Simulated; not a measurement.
## Field-gradient calculation of NaCl

NaCl (Fm-3m, 2 atoms in the cell), computed with DFT, PBE, plane waves, PAW, no spin polarisation.

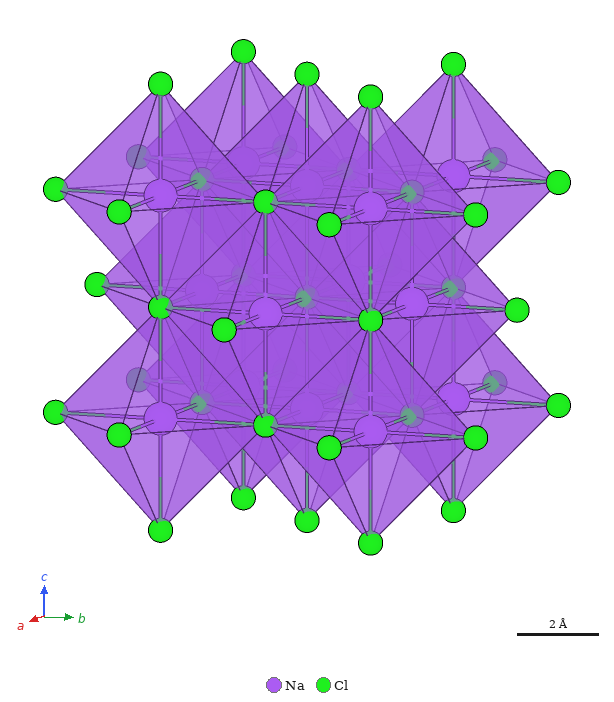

**Figure 1.** The structure (polyhedral view of the cell 4 times as large as that of the calculation, set on its symmetry axes, seen slightly off an axis; polyhedra are completed across the faces of the cell).

## Summary

- outcome: converged
- space group (tolerance 0.01 Å): Fm-3m (225)
- electrons treated: 16
- free energy: −2569.5500 eV
- Fermi energy: 3.781 eV
- gap on the k-point mesh: 5.15 eV
- pressure: 1.05 GPa
- field gradient V_zz (10²¹ V/m²): zero at all sites
- largest force (length of the vector), held atoms and coordinates included: under 0.001 eV/Å
- hardware: 1 thread of Intel Xeon (Granite Rapids), 64 GiB of memory available, shared host
- wall time: 1.2 s
- peak memory: 0.38 GiB

## Remarks

Settings chosen away from the usual ones: basis.ecutwfc = "550 eV".

## Input file
```yaml
crystal:
  lattice:
    - [0.0, 2.81, 2.81]
    - [2.81, 0.0, 2.81]
    - [2.81, 2.81, 0.0]
  atoms:
    - { symbol: Na, position: [0.0, 0.0, 0.0] }
    - { symbol: Cl, position: [0.5, 0.5, 0.5] }
kpoints:
  mp_grid: { grid: [9, 9, 9] }
scf:
  occupations: { method: fermi_dirac, width: 0.02 }
hamiltonian:
  xc: pbe
  pseudopotentials: { kind: paw, frozen_core: stored }
output:
  forces: true
  stress: true
  populations: true
  efg: { quadrupole_moments_barn: { Na: 0.104, Cl: -0.08112 } }
  write_density: true
  write_potential: true
  elf: true
  volumetric_format: npy
basis:
  ecutwfc: "550 eV"
```

Run as:
```bash
dft run input.yaml --threads 1 --pin off --max-ram 3072MiB --backend cpu --events-out ev --progress --plain --runs-dir out
```

## What the program printed
```
Engine: dft, x86_64-unknown-linux-gnu
Pseudopotentials: kind: paw
Pseudopotential: Na, paw, valence charge 9, recommended cutoff 420 eV (normal), Na.paw
Pseudopotential: Cl, paw, valence charge 7, recommended cutoff 420 eV (normal), Cl.paw
Functional definition: PBE
  parameter kappa = 0.804
  parameter beta = 0.06672455060314922
  exchange = pbe_x(kappa = kappa, mu = beta*pi^2/3)
  correlation = pbe_c(beta = beta)
Crystal: 2 atoms, lattice volume = 44.376 Å³
Basis set: ecut = 550 eV, 1291 PW (Γ), exchange–correlation on 64×64×64 points (8 copies of the dense FFT grid, shifted against one another)
Bands: 12, of which v1, the nominal top of the filled ones, is band 8 counted from 1 (7 counted from 0)
Symmetry: 48 space group operations
Space group: Fm-3m (ITA 225), of the structure as read, at distance tolerance 3.5e-5 Å
k-points: 35 of 729
Non-local potential: Na, projectors of the file, l = 0: 3, l = 1: 2, l = 2: 1
Non-local potential: Cl, projectors of the file, l = 0: 2, l = 1: 2, l = 2: 2
PAW form: soft (Blöchl's): semilocal exchange-correlation on the pseudo side does not see the compensation charge
PAW one-centre angular grid: Na, 110 points (default); XC on 64 Gauss nodes
PAW one-centre angular grid: Cl, 110 points (default); XC on 64 Gauss nodes
Initial density: superposition of atomic densities (neutral atoms: chi_scale 0, normalization atom), corrected by the library's trained network
Initial wavefunctions: pseudopotential atomic-orbital guess
Functional: x = pbe(κ = 0.804, μ = 0.2195149727645171), c = pbe(β = 0.06672455060314922)
SCF iter   1: F=—  HF=-2569.550143 eV  |F-HF|=—  |Δ(HF+E_count)|=         —  Δρ=9.70e-4  dr2=5.66e-4  ethr=1.77e-3  ⟨swp⟩=6.0  Hψ=2483  notcnv=0
preconditioner: auto → none  [insulator: Δε(μ)=5.147 eV  Ē_g=20.968 eV  σ=0.020 eV  W_gap=1.00  n_scr=14 (ndim 8)  ℏωp=20.9 eV  f_vac=0.026  D(μ)=0.00/eV (n_scr^D=0)  ε∞_Penn≈2.0]
SCF iter   2: F=—  HF=-2569.550285 eV  |F-HF|=—  |Δ(HF+E_count)|=   1.42e-4  Δρ=1.09e-3  dr2=7.74e-4  ethr=3.54e-6  ⟨swp⟩=2.0  Hψ=1013  notcnv=0
SCF iter   3: F=—  HF=-2569.550077 eV  |F-HF|=—  |Δ(HF+E_count)|=   2.08e-4  Δρ=5.47e-4  dr2=2.00e-4  ethr=3.54e-6  ⟨swp⟩=2.0  Hψ=490  notcnv=0
SCF iter   4: F=—  HF=-2569.550013 eV  |F-HF|=—  |Δ(HF+E_count)|=   6.41e-5  Δρ=1.72e-4  dr2=2.07e-5  ethr=1.25e-6  ⟨swp⟩=2.1  Hψ=506  notcnv=0
SCF iter   5: F=—  HF=-2569.550017 eV  |F-HF|=—  |Δ(HF+E_count)|=   3.77e-6  Δρ=3.65e-5  dr2=8.24e-7  ethr=1.29e-7  ⟨swp⟩=2.0  Hψ=543  notcnv=0
SCF iter   6: F=—  HF=-2569.550017 eV  |F-HF|=—  |Δ(HF+E_count)|=   9.80e-8  Δρ=2.60e-5  dr2=4.86e-7  ethr=5.15e-9  ⟨swp⟩=1.0  Hψ=420  notcnv=0
SCF iter   7: F=-2569.550016 eV  HF=-2569.550016 eV  |F-HF|=6.35e-8  |Δ(HF+E_count)|=   1.27e-7  Δρ=1.12e-5  dr2=8.75e-8  ethr=6.25e-10  ⟨swp⟩=5.6  Hψ=2238  notcnv=0
SCF 1 converged in 7 iterations: F = -2569.550016 eV  dr2 = 8.75e-8
  greatest PAW one-centre occupation: 0.999 electrons in one spin orbital (limit 2), on the Na atom at site 0 (counted from 0), in its partial waves of l = 0
SCF converged after 7 iterations
Free energy (F): -2569.550016 eV
Harris-Foulkes:  -2569.550016 eV  (|F-HF|=6.35e-8)
Internal energy: -2569.550016 eV  (E = F + TS)
E sigma→0 (E₀):  -2569.550016 eV
Fermi energy:    3.780946 eV
--- Per-component energies (eV) ---
  E_band       = -233.309124
  E_kinetic    = 283.231259
  E_local      = -1524.485217  (includes V_loc(G=0)·N_el)
  E_nonlocal   = 143.586635
  E_hartree    = 537.296133
  E_xc         = -147.144530
  E_vxc        = -173.456242  (∫ρ·V_xc dr)
  E_paw        = -922.549160  (= ΣΔE_a)
  E_vpaw       = -36.782653  (= ΣTr[D̂ρ^β])
  E_aug_tail   = 0.000020  (compensation charges beyond the density's cutoff)
  E_ewald      = -939.485157
  E_smearing   = -0.000000  (= −TS)
  E_closure    = -0.000000  (closes the sum)
  Σ components = -2569.550016   (vs F -2569.550016, Δ=0.00e0)
--- Forces (eV/Å), atoms counted from 1 ---
  atom   1  Na    -0.00000000    -0.00000000     0.00000000
  atom   2  Cl     0.00000000    -0.00000000     0.00000000
  max |Σ_I F_I| component: 1.16e-29 eV/Å
--- Stress (GPa, compression-positive) ---
        1.047591       0.000000      -0.000000
        0.000000       1.047591      -0.000000
       -0.000000       0.000000       1.047591
  P = ⅓ Tr σ = 1.0476 GPa (10.476 kbar)
--- PAW observables at the nuclei: V_zz in 10²¹ V/m², potentials from the cell's mean, atoms counted from 1 ---
  atom   1  Na V_zz =    -0.000000   η = 0.0000   by run symmetry: forbidden   C_q = -0.0000 MHz
            electrostatic potential = -975.340007 V   contact ρ = none
  atom   2  Cl V_zz =    -0.000000   η = 0.0000   by run symmetry: forbidden   C_q = +0.0000 MHz
            electrostatic potential = -1772.740898 V   contact ρ = none
--- Band table (eV; the first three rows and the last of 35) ---
  k-point 0: bands = ["-47.7037", "-19.6152", "-19.6152", "-19.6152", "-11.4934", "1.1867", "1.1867", "1.1867", "6.3359", "12.2299", "12.2299", "12.2299"]
  k-point 1: bands = ["-47.7036", "-19.6188", "-19.6155", "-19.6155", "-11.4551", "0.8837", "1.1535", "1.1535", "6.7400", "11.7967", "12.3879", "12.3879"]
  k-point 2: bands = ["-47.7034", "-19.6280", "-19.6161", "-19.6161", "-11.3559", "0.2405", "1.0716", "1.0716", "7.6018", "11.2448", "12.5436", "12.5436"]
  k-point 34: bands = ["-47.7027", "-19.6324", "-19.6285", "-19.6243", "-11.0885", "-0.1572", "0.0964", "0.4930", "10.0373", "10.6175", "10.9453", "12.8603"]
--- Löwdin populations: 2 sites ---
  site symbol       q [e]
     0     Na      8.3003
     1     Cl      7.6634
  spilling = 0.002270 (of n_electrons = 16.000000)
```

## File populations.tsv
```
# site	symbol	l	j	q
# orbitals = lowdin
# n_electrons = 16.000000
# spilling = 0.002270
0	Na	0_2S	-	1.993244
0	Na	0_3S	-	0.308229
0	Na	1_2P	-	5.998788
1	Cl	0_3S	-	1.895961
1	Cl	1_3P	-	5.767458
```

## File rho_z.tsv
```
# z_ang	rho[e/angstrom^3]
# format = dft-planar-average/11
# lattice	0.000000000	2.810000000	2.810000000
# lattice	2.810000000	0.000000000	2.810000000
# lattice	2.810000000	2.810000000	0.000000000
# sites	2
# site	11	0.000000000	0.000000000	0.000000000
# site	17	2.810000000	2.810000000	2.810000000
0.000000	8.506040e-1
0.124186	8.040982e-1
0.248371	6.776967e-1
0.372557	5.076359e-1
0.496743	3.418410e-1
0.620928	2.210176e-1
0.745114	1.612691e-1
0.869299	1.515182e-1
0.993485	1.705409e-1
1.117671	2.048058e-1
1.241856	2.476609e-1
1.366042	2.910436e-1
1.490228	3.260297e-1
1.614413	3.474759e-1
1.738599	3.559534e-1
1.862784	3.568415e-1
1.986970	3.562860e-1
2.111156	3.568415e-1
2.235341	3.559534e-1
2.359527	3.474759e-1
2.483713	3.260297e-1
2.607898	2.910436e-1
2.732084	2.476609e-1
2.856269	2.048058e-1
2.980455	1.705409e-1
3.104641	1.515182e-1
3.228826	1.612691e-1
3.353012	2.210176e-1
3.477198	3.418410e-1
3.601383	5.076359e-1
3.725569	6.776967e-1
3.849754	8.040982e-1
```

## File v_z.tsv
```
# z_ang	v_es[eV]	v_tot[eV]
# format = dft-planar-average/11
# xc	pbe
# density_cutoff_ev	2200
# datasets	Na=:simpson_from_first_knot:soft	Cl=:simpson_from_first_knot:soft
# lattice	0.000000000	2.810000000	2.810000000
# lattice	2.810000000	0.000000000	2.810000000
# lattice	2.810000000	2.810000000	0.000000000
# sites	2
# site	11	0.000000000	0.000000000	0.000000000
# site	17	2.810000000	2.810000000	2.810000000
0.000000	-3.704331e-2	-7.291558e0
0.124186	1.860420e-1	-7.064758e0
0.248371	8.142436e-1	-6.428792e0
0.372557	1.731565e0	-5.505151e0
0.496743	2.758133e0	-4.484586e0
0.620928	3.688622e0	-3.577034e0
0.745114	4.347884e0	-2.958512e0
0.869299	4.646903e0	-2.757162e0
0.993485	4.536097e0	-3.065996e0
1.117671	4.021091e0	-3.866509e0
1.241856	3.221513e0	-4.992821e0
1.366042	2.301086e0	-6.244480e0
1.490228	1.406067e0	-7.469472e0
1.614413	6.343504e-1	-8.564785e0
1.738599	4.377126e-2	-9.424774e0
1.862784	-3.290560e-1	-9.963831e0
1.986970	-4.567982e-1	-1.014559e1
2.111156	-3.290560e-1	-9.963831e0
2.235341	4.377126e-2	-9.424774e0
2.359527	6.343504e-1	-8.564785e0
2.483713	1.406067e0	-7.469472e0
2.607898	2.301086e0	-6.244480e0
2.732084	3.221513e0	-4.992821e0
2.856269	4.021091e0	-3.866509e0
2.980455	4.536097e0	-3.065996e0
3.104641	4.646903e0	-2.757162e0
3.228826	4.347884e0	-2.958512e0
3.353012	3.688622e0	-3.577034e0
3.477198	2.758133e0	-4.484586e0
3.601383	1.731565e0	-5.505151e0
3.725569	8.142436e-1	-6.428792e0
3.849754	1.860420e-1	-7.064758e0
```

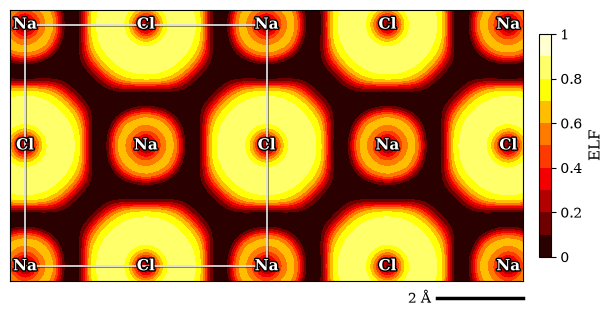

**Figure 2.** Electron localisation function on the (001) plane of the conventional cell. The section cuts through Na and Cl sites. Na–Cl (2.81 Å): the ELF is about 0.40 at the midpoint, which marks a largely ionic contact. The strong features right at Na lie inside the PAW spheres (semicore, d or f shells) and say nothing about bonding. In a PAW calculation such maps are meaningful between the atoms, not at the nuclei.

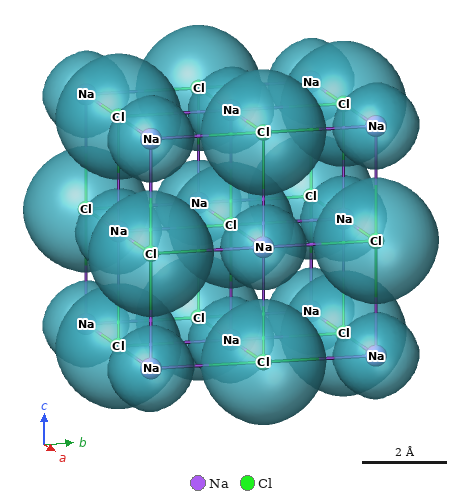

**Figure 3.** Isosurface of the valence charge density (pseudo) at 0.1 e/Å³ (cyan), seen slightly off an axis. Sticks mark near contacts. The outline is the cell set on symmetry axes. At this value the density breaks into separate islands; it holds about 95 % of the electrons treated as valence (semicore included). It is pinched off along the Na–Cl (2.81 Å) contacts. On the grid the lowest density along these lines, outside the cores, is 0.08 e/Å³ (Na–Cl, 2.81 Å).
